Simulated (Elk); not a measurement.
# A spectrum of SiC on a coarse and a fine mesh

Moissanite 3C (SiC) in the cubic space group F4̄3m, a = 4.358 Å. Two runs with PBEsol in Elk differ in the mesh of k-points alone. The plot shows ε₂, with Lorentzian lines of 0.20 eV full width.

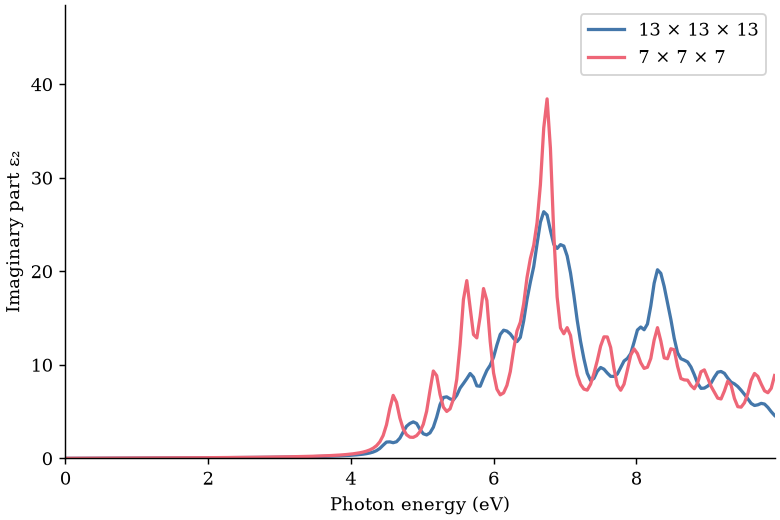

The two curves differ by up to 32 % of the tallest peak. The coarse mesh has peaks at 4.6, 5.2, 5.6 and 5.9 eV where the fine one gives less than two thirds of the height. With few points each transition shows as a line of its own, so such peaks belong largely to the sampling, not to the crystal. The finer curve still shows ripples too, so it isn't settled either. The dielectric constant ε∞ changes as well, from 7.55 to 7.23.

Values given without a source come from calculations.

Wall times in the study that this comes from, which may hold more runs than are used here (Elk, PBEsol, LAPW, SiC, 2 atoms), all on 4 threads of Arm Neoverse V2, shared host:

| run | k-mesh | wall time |
| --- | --- | --- |
| SCF | 13×13×13 | 17 s |
| independent-particle spectrum | 13×13×13 | 1.1 s |
| SCF | 7×7×7 | 3.4 s |
| independent-particle spectrum | 7×7×7 | 0.26 s |

Each time is that of one step. Some steps read the files of earlier runs, which need not all be listed here.
